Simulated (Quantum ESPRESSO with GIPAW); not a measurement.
# Why Al(2) and Al(1) differ in the NMR of Al₂O₃

Al₂O₃, trigonal, space group P3̄1c (No. 163). GIPAW with PBEsol, as programmed for Quantum ESPRESSO, gave the shielding tensors, after the atoms had been relaxed in the given cell. The method adds up four parts: the currents of the core electrons, of the valence electrons as smooth waves, and two corrections for what these waves miss close to the nucleus, one diamagnetic and one paramagnetic.

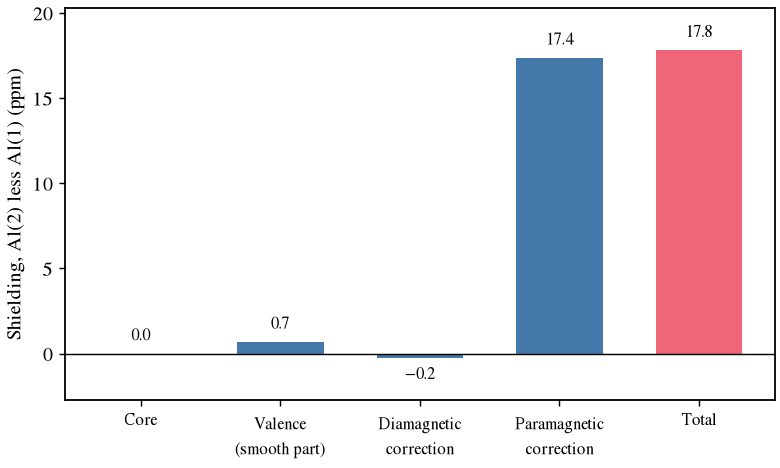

| site | neighbours | core | valence | diamagnetic corr. | paramagnetic corr. | shielding (ppm) |
| --- | --- | --- | --- | --- | --- | --- |
| Al(1) | six O at 1.83 to 1.99 Å | 765.9 | −20.4 | 2.3 | −225.6 | 522.3 |
| Al(3) | six O at 1.92 Å | 765.9 | −20.1 | 2.2 | −212.7 | 535.2 |
| Al(2) | six O at 1.92 Å | 765.9 | −19.7 | 2.1 | −208.2 | 540.1 |

Al(2) is shielded by 17.8 ppm more than Al(1). Most of this, 17.4 ppm, comes from the paramagnetic correction. The core part is that of the free atom and so the same on both. Paramagnetic currents need empty states that the field can mix in, so they answer to bonding far more than diamagnetic ones do. This is not the usual form of Al₂O₃, which has the space group R3̄c.

Values given without a source come from calculations.

Wall times in the study that this comes from, which may hold more runs than are used here (PBEsol, Al2O3, 20 atoms, k-mesh 4×4×2, cutoff 55 Ry), all on 8 MPI ranks of Arm Neoverse N1, shared host:

| program | run | wall time |
| --- | --- | --- |
| Quantum ESPRESSO's pw.x | SCF | 6.5 min |
| Quantum ESPRESSO's gipaw.x | NMR shieldings | 18 min |

Each time is that of one step. Some steps read the files of earlier runs, which need not all be listed here.

[This study's Quantum ESPRESSO runs used a patched development version (8.0dev).]
